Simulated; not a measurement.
# GaP: conductivity and thermopower by direction

GaP, trigonal, space group R3̄m (No. 166); a = 3.795 Å and c = 18.893 Å. The plot compares the c axis with directions perpendicular to it, at 300 K. The bands were computed in the unnamed code with LDA on 18 × 18 × 18 k-points. The Boltzmann equation is solved for rigid bands with a constant relaxation time τ.

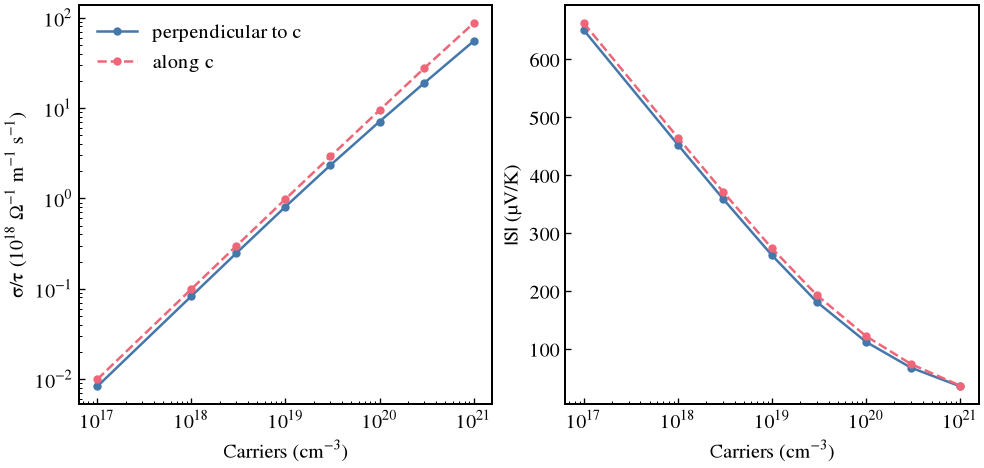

At 10²⁰ electrons per cm³ σ/τ is 1.3 times as large along c as perpendicular to it, while |S| differs by 10 µV/K (112 perpendicular to c, 122 along it). The ratio is that of σ/τ; a relaxation time that depends on direction would change it. GaP normally takes another structure (F4̄3m).

Wall times in the study that this comes from, which may hold more runs than are used here (unnamed code, LDA, GaP, 4 atoms, cutoff 420 eV), all on 2 threads of Intel Xeon 6975P-C (Granite Rapids), shared host:

| run | k-mesh | dense mesh | runs | wall time |
| --- | --- | --- | --- | --- |
| SCF | 6×6×6 | – | 1 | 0.92 s |
| cell relaxation | 9×9×9 | – | 2 | 4.6 to 16 s each |
| SCF, dense-mesh levels and bands, from a saved state | 9×9×9 | 18×18×18 | 1 | 12 s |
| SCF and states at listed k-points, from a saved state | 9×9×9 | – | 3 | 2.4 to 4.7 s each |
